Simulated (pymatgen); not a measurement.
# Site occupancy in a powder pattern: Na for Rb in Rb₃Bi

Rb₃Bi in the hexagonal space group P6₃/mmc; a = 6.482 Å and c = 11.479 Å (computed by DFT). Kinematic patterns for X-rays of 1.39222 Å, with 5 %, 10 % and 30 % of the Rb atoms replaced at random by Na. Each pattern is scaled to its strongest line.

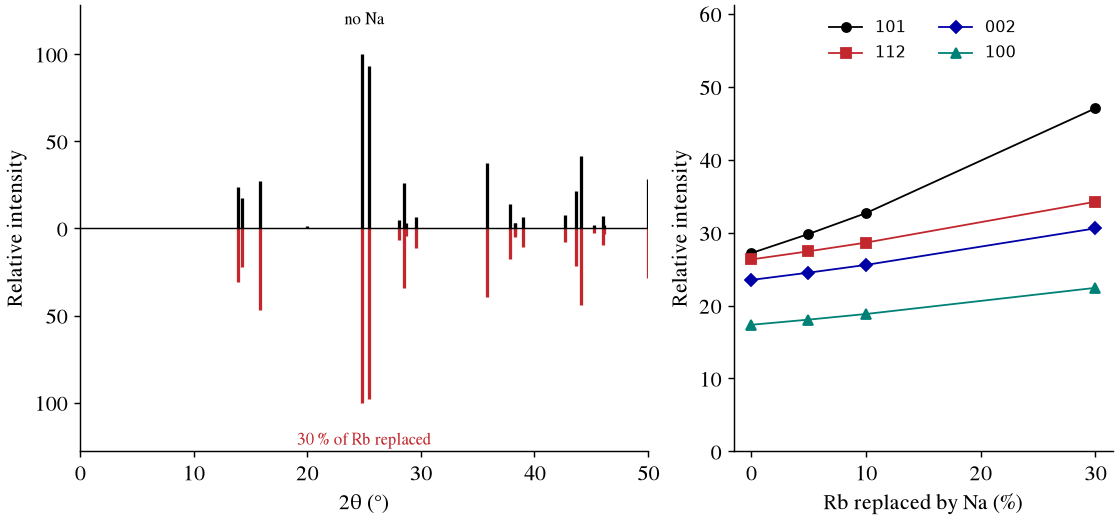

(101) at 15.87° changes most, from 27 % of the strongest line to 47 %. Na has 11 electrons, Rb 37, so the site scatters X-rays less strongly, and lines in which it adds to or cancels the other atoms grow or fade. The cell was kept fixed, so the lines stay where they are; in a real solid solution the lattice constants would change too and shift them. The structure is taken as given: this run doesn't tell whether it is the form that the compound takes at room conditions.

What the underlying runs cost (pymatgen, X-ray powder pattern, Rb3Bi): 2 runs, 1.3 s each, on 1 thread of Arm Neoverse V2, shared host.
